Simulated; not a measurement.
# How the atoms sit in Zn₂GeO₄

Zn₂GeO₄ (space group R3̄, No. 148), a = 14.250 Å and c = 9.515 Å. This is the relaxed structure, by r²SCAN.

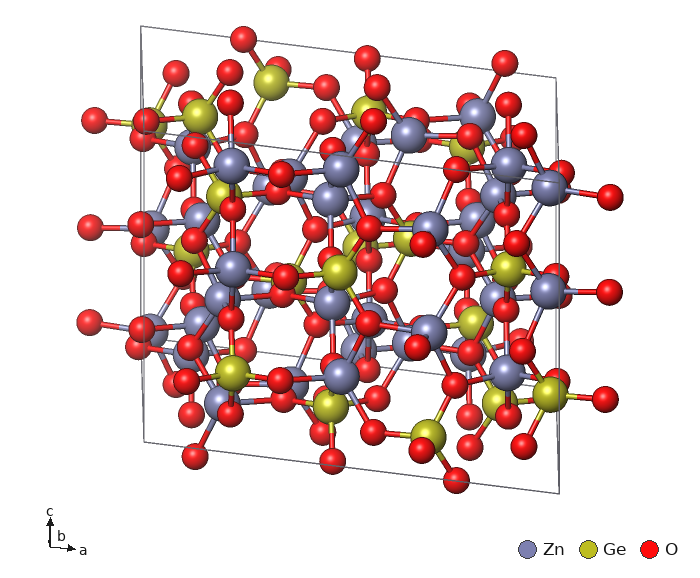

The frame is the conventional cell. Atoms beyond the cell are drawn where they complete the neighbours of those inside.

Around each Zn lie four O, at the corners of a tetrahedron, 1.94–1.98 Å away. Around each Ge lie four O, at the corners of a tetrahedron, 1.75–1.76 Å away. The ZnO₄ tetrahedra share corners with one another. No two GeO₄ tetrahedra have an atom in common. Each O is bound to one Ge and two Zn. Taken together, the bonds run through the whole crystal in three dimensions.

With 18 formula units in a cell of 1673.2 Å³ the density is 4.78 g/cm³. The structure is taken as given: this run doesn't tell whether it is the form that the compound takes at room conditions.

Cost of the run (cell relaxation, r2SCAN, Zn2GeO4, 42 atoms, k-mesh 4×4×4, cutoff 500 eV): 2.4 min of wall time on 4 threads of Intel Xeon Platinum 8488C (Sapphire Rapids), shared host.
